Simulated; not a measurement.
# GeH (doublet): one geometry, many settings at distance Ge1–H2 = 2.550 Å

What do other methods and options give for GeH (doublet) at this geometry, and how long do they take?

Program: an electronic-structure code, Gaussian basis. Level of theory: the settings change from run to run. These are calculated values, not measurements.

19 further runs of the same task are left out: 13 that didn't finish, 6 set aside as unsound or not needed.

**1. The geometry**

The geometry derives from a PBE0/def2-TZVP stationary point (not a proven minimum). One bond is set to the value named and the two fragments are kept rigid. No spin-orbit coupling is included. The filled d shell of Ge may be among the frozen orbitals whatever the setting's name suggests; the logs give the count.

2 atoms, charge 0, spin multiplicity 2.

Atoms are counted from 1 here; the program's logs count them from 0.

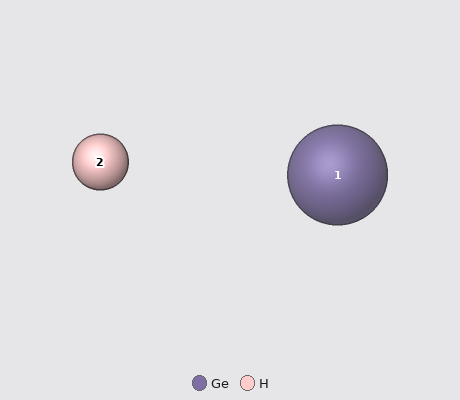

The structure; germanium purple, hydrogen pink; atoms are numbered from 1 in the order of the file.

Geometry (Å):

```xyz
2

Ge    0.00000    0.00000    0.00000
H     0.00000    0.00000    2.55000
```

**2. CASCI(5,4)/STO-3G**

in.yaml

```yaml
crystal:
  periodic: [false, false, false]
  atoms:
    - {symbol: Ge, position_ang: [0.000000, 0.000000, 0.000000]}
    - {symbol: H, position_ang: [0.000000, 0.000000, 2.550000]}
basis:
  gaussian: {orbitals: STO-3G}
magnetization: {spin_polarized: false, initial_magnetization: 1}
correlation: {active_space: {window: {electrons: 5, orbitals: 4}, fixed_orbitals: true, states: [{multiplicity: 2, weights: [1, 1, 0.5]}], root: 2}}
```

Command:

```sh
dft run in.yaml --threads 1 --pin off --events-out ev --progress --plain --max-ram 2393MiB
```

Output:

```text
Functional definition: HF
  name "HF"
  cite "Fock, Z. Phys. 61, 126 (1930) doi:10.1007/BF01340294"
  parent pbe
  exchange = exact_x
  correlation = 0
200 factors; integrals over basis functions are off by at most 3.6e-8 eV
mean field evaluation 1: about -55837.3604 eV, gradient 1.2e1 eV
mean field evaluation 2: about -55837.3649 eV, gradient 1.2e1 eV
mean field evaluation 4: about -55839.1801 eV, gradient 3.7e-1 eV
mean field evaluation 8: about -55839.1783 eV, gradient 4.4e-6 eV
mean field evaluation 16: about -55832.0560 eV, gradient 2.2e1 eV
mean field evaluation 32: about -55839.1783 eV, gradient 5.0e-4 eV
mean field evaluation 64: about -55838.4156 eV, gradient 4.4e-1 eV
mean field evaluation 96: about -55839.1783 eV, gradient 2.5e-4 eV
mean field -55839.17827967 eV, -2052.0519526236 hartree, gradient 1.2e-6 eV, S^2 0.750000; 9 other end points of the search recorded, 0 dependent functions left out
reference -55839.17827967 eV, -2052.0519526236 hartree; 17, 16 occupied and 2, 3 virtual orbitals, 200 factors
state -55839.54199165 eV, -2052.0653187920 hartree
state -55839.54194648 eV, -2052.0653171321 hartree
state -55836.89318895 eV, -2051.9679770882 hartree
Total energy: -55836.89318895 eV, -2051.9679770882 hartree
```

Run time: 0.27 s. Hardware: 1 thread of Arm Neoverse V2, shared host.

From the report: 6 determinants; active occupations (of the averaged states) 1.97, 1.80, 0.62, 0.62.

**3. CCSDT(Q)/B on ROHF/cc-pVTZ**

in.yaml

```yaml
crystal:
  periodic: [false, false, false]
  atoms:
    - {symbol: Ge, position_ang: [0.000000, 0.000000, 0.000000]}
    - {symbol: H, position_ang: [0.000000, 0.000000, 2.550000]}
basis:
  gaussian: {orbitals: cc-pVTZ}
magnetization: {spin_polarized: false, initial_magnetization: 1}
correlation: {method: ccsdt_q_b, electrons: outside_noble_gas}
scf: {lower_state_search: off}
```

Launched as before.

Output (excerpt; [...] marks lines left out):

```text
Functional definition: HF
  name "HF"
  cite "Fock, Z. Phys. 61, 126 (1930) doi:10.1007/BF01340294"
  parent pbe
[...]
570 factors; integrals over basis functions are off by at most 1.1e-7 eV
[...]
mean field -56486.66989036 eV, -2075.8468304306 hartree, gradient 2.4e-6 eV, S^2 0.750000; 0 other end points of the search recorded, 0 dependent functions left out
14 core orbitals not correlated: weight in the atoms' cores, before any rotation towards them, 1.000 or more for the frozen orbitals, at most 0.000 for the correlated occupied ones
reference -56486.66989036 eV, -2075.8468304306 hartree; 3, 2 occupied and 40, 41 virtual orbitals, 570 factors
second order -2.21641482 eV of doubles, -0.06262044 eV of singles
cycle   1  -2.73038312 eV  change   -4.5e-1 eV  update   9.4e-2
[...]
cycle  21  -3.26145911 eV  change   -2.3e-7 eV  update   4.9e-7
perturbative correction -0.00528101 eV, -0.0001940736 hartree
Total energy: -56489.93663048 eV, -2075.9668809158 hartree
Checks for a lower state left out: stability, starts, cluster_reference, orbital_swaps, neighbouring_geometries, increment
```

Wall time 11 s (1 thread of Arm Neoverse V2, shared host).

From the report: correlation -3.2667 eV; T1 0.051; largest double amplitude 0.27.

**4. CCSDT(Q) on UHF/STO-3G**

in.yaml

```yaml
crystal:
  periodic: [false, false, false]
  atoms:
    - {symbol: Ge, position_ang: [0.000000, 0.000000, 0.000000]}
    - {symbol: H, position_ang: [0.000000, 0.000000, 2.550000]}
basis:
  gaussian: {orbitals: STO-3G}
magnetization: {spin_polarized: true, initial_magnetization: 1}
correlation: {method: ccsdt_q, electrons: outside_noble_gas}
scf: {lower_state_search: full}
```

Same command.

Output (excerpt; [...] marks lines left out):

```text
Functional definition: HF
  name "HF"
  cite "Fock, Z. Phys. 61, 126 (1930) doi:10.1007/BF01340294"
  parent pbe
[...]
200 factors; integrals over basis functions are off by at most 3.6e-8 eV
[...]
mean field -55840.92922782 eV, -2052.1162987810 hartree, gradient 1.3e-6 eV, S^2 1.565800; 28 other end points of the search recorded, 0 dependent functions left out
determinant -55840.92922782 eV, -2052.1162987810 hartree, with singles and doubles -55841.61486547 eV, -2052.1414954999 hartree
determinant -55840.53074694 eV, -2052.1016548790 hartree, with singles and doubles -55840.89423704 eV, -2052.1150128937 hartree
determinant -55840.33044472 eV, -2052.0942939081 hartree, with singles and doubles -55841.43343938 eV, -2052.1348282143 hartree
determinant -55839.84843477 eV, -2052.0765803691 hartree, with singles and doubles -55840.61866885 eV, -2052.1048859493 hartree
[...]
determinant -55840.92922782 eV, -2052.1162987810 hartree, with singles and doubles -55841.77618942 eV, -2052.1474240458 hartree
determinant -55840.33044472 eV, -2052.0942939081 hartree, with singles and doubles -55841.76538071 eV, -2052.1470268329 hartree
determinant -55839.17422836 eV, -2052.0518037407 hartree, with singles and doubles -55841.67420374 eV, -2052.1436761413 hartree
14 core orbitals not correlated, not the lowest: weight in the atoms' cores, before any rotation towards them, 0.669 or more for the frozen orbitals, at most 0.331 for the correlated occupied ones
reference -55840.92922782 eV, -2052.1162987810 hartree; 3, 2 occupied and 2, 3 virtual orbitals, 200 factors
second order -0.23513108 eV of doubles, -0.00000000 eV of singles
cycle   1  -0.34738306 eV  change   -1.1e-1 eV  update   4.3e-2
[...]
cycle  23  -0.84761382 eV  change    9.9e-8 eV  update   3.5e-8
perturbative correction -0.00009188 eV, -0.0000033764 hartree
Total energy: -55841.77693351 eV, -2052.1474513908 hartree
```

It took 1.8 s on 1 thread of Arm Neoverse V2, shared host.

From the report: ⟨S²⟩ of the determinant 1.566 (pure doublet: 0.75); correlation -0.8477 eV; T1 0.100; largest double amplitude 0.44. The determinant is far from a pure spin state, so its energy mixes those of several spin states (harmless only where they are near-degenerate, as at dissociation).

**5. CISDT/cc-pVDZ**

in.yaml

```yaml
crystal:
  periodic: [false, false, false]
  atoms:
    - {symbol: Ge, position_ang: [0.000000, 0.000000, 0.000000]}
    - {symbol: H, position_ang: [0.000000, 0.000000, 2.550000]}
basis:
  gaussian: {orbitals: cc-pVDZ, point_charges: [{charge: -1.00, position_ang: [4.317, -0.343, -0.029]}]}
magnetization: {spin_polarized: false, initial_magnetization: 1}
correlation: {active_space: {ras: {orbitals: [2, 1, 15], electrons: 5, max_holes: 3, max_particles: 3}, fixed_orbitals: true}}
accuracy: high
```

Same command.

Output:

```text
Functional definition: HF
  name "HF"
  cite "Fock, Z. Phys. 61, 126 (1930) doi:10.1007/BF01340294"
  parent pbe
  exchange = exact_x
  correlation = 0
558 factors; integrals over basis functions are off by at most 4.4e-9 eV
mean field evaluation 1: about -56484.2336 eV, gradient 9.4e0 eV
mean field evaluation 2: about -56484.2400 eV, gradient 9.4e0 eV
mean field evaluation 4: about -56485.0635 eV, gradient 6.6e-1 eV
mean field evaluation 8: about -56485.0674 eV, gradient 1.9e-4 eV
mean field evaluation 16: about -56484.5759 eV, gradient 3.8e0 eV
mean field evaluation 32: about -56483.9810 eV, gradient 9.4e0 eV
mean field -56485.06742554 eV, -2075.7879409349 hartree, gradient 3.0e-8 eV, S^2 0.750000; 4 other end points of the search recorded, 0 dependent functions left out
reference -56485.06742554 eV, -2075.7879409349 hartree; 17, 16 occupied and 15, 16 virtual orbitals, 558 factors
state -56487.81615820 eV, -2075.8889549968 hartree
Total energy: -56487.81615820 eV, -2075.8889549968 hartree
```

Run time: 1 s. Hardware: 1 thread of Arm Neoverse V2, shared host.

From the report: 21,948 determinants.

**6. BCCD(T) on ROHF/pcseg-2**

in.yaml

```yaml
crystal:
  periodic: [false, false, false]
  atoms:
    - {symbol: Ge, position_ang: [0.000000, 0.000000, 0.000000]}
    - {symbol: H, position_ang: [0.000000, 0.000000, 2.550000]}
basis:
  gaussian: {orbitals: pcseg-2, point_charges: [{charge: -1.00, position_ang: [4.978, 0.681, 0.469]}]}
magnetization: {spin_polarized: false, initial_magnetization: 1}
correlation: {method: bccd_t, electrons: outside_noble_gas}
output: {forces: true}
```

Launched as before.

Output (excerpt; [...] marks lines left out):

```text
Functional definition: HF
  name "HF"
  cite "Fock, Z. Phys. 61, 126 (1930) doi:10.1007/BF01340294"
  parent pbe
[...]
369 factors; integrals over basis functions are off by at most 6.9e-4 eV
[...]
mean field -56486.11871888 eV, -2075.8265752525 hartree, gradient 3.2e-6 eV, S^2 0.750000; 7 other end points of the search recorded, 0 dependent functions left out
[...]
determinant -56486.11871888 eV, -2075.8265752525 hartree, with singles and doubles -56489.22182262 eV, -2075.9406122115 hartree
determinant -56485.95120432 eV, -2075.8204192060 hartree, with singles and doubles -56489.05894965 eV, -2075.9346267404 hartree
determinant -56484.82271775 eV, -2075.7789480893 hartree, with singles and doubles -56487.25338088 eV, -2075.8682733120 hartree
determinant -56484.61114656 eV, -2075.7711729916 hartree, with singles and doubles -56487.33276655 eV, -2075.8711906813 hartree
[...]
determinant -56485.95364216 eV, -2075.8205087950 hartree, with singles and doubles -56489.15015554 eV, -2075.9379784950 hartree
unrestricted determinant -56486.76345945 eV, -2075.8502690313 hartree, S^2 1.4301
14 core orbitals not correlated: weight in the atoms' cores, before any rotation towards them, 1.000 or more for the frozen orbitals, at most 0.000 for the correlated occupied ones
reference -56486.11871888 eV, -2075.8265752525 hartree; 3, 2 occupied and 40, 41 virtual orbitals, 369 factors
second order -2.16896624 eV of doubles, -0.06161856 eV of singles
cycle   1  -3.03977968 eV  change   -4.2e-3 eV  update   2.7e-2
[...]
cycle  21  -3.03358300 eV  change    7.0e-8 eV  update   7.1e-8
perturbative correction -0.12734471 eV, -0.0046798319 hartree
[...]
Total energy: -56489.27964660 eV, -2075.9427372035 hartree
Atom 0 at     0.000000     0.000000     0.000000 Å, force     0.194174     0.026563     1.911559 eV/Å
Atom 1 at     0.000000     0.000000     2.550000 Å, force    -0.085574    -0.011707    -1.857492 eV/Å
Dipole moment:     0.143995     0.019699    -0.418543 e Å
```

Wall time 9 s (1 thread of Arm Neoverse V2, shared host).

From the report: correlation -3.1609 eV; largest double amplitude 0.22.

**7. All runs side by side**

Where basis and cores are those of an earlier FCI/cc-pVTZ run (-56489.9372 eV), and the state is the same kind, the miss against it is given.

| level | correlated | functions | energy (eV) | from FCI (meV) | time |
| --- | --- | --- | --- | --- | --- |
| CASCI(5,4)/STO-3G (excited root 2 of an average) |  | 19 | -55836.8932 |  | 0.27 s |
| CCSDT(Q)/B on ROHF/cc-pVTZ | outside noble gas | 57 | -56489.9366 | 0.6 | 11 s |
| CCSDT(Q) on UHF/STO-3G | outside noble gas | 19 | -55841.7769 |  | 1.8 s |
| CISDT/cc-pVDZ (beside a point charge) | outside noble gas | 32 | -56487.8162 |  | 1 s |
| BCCD(T) on ROHF/pcseg-2 (beside a point charge) | outside noble gas | 57 | -56489.2796 |  | 9 s |

**8. Results**

| quantity | value |
| --- | --- |
| runs | 5 |
| quickest | CASCI(5,4)/STO-3G (excited root 2 of an average), 0.27 s |
| slowest | CCSDT(Q)/B on ROHF/cc-pVTZ, 11 s |

Total energies in different bases, with other cores or another treatment of relativity can't be set against each other. CCSDT(Q)/B on ROHF/cc-pVTZ took 39 times as long as CASCI(5,4)/STO-3G (excited root 2 of an average); the jobs differ in more than the method.
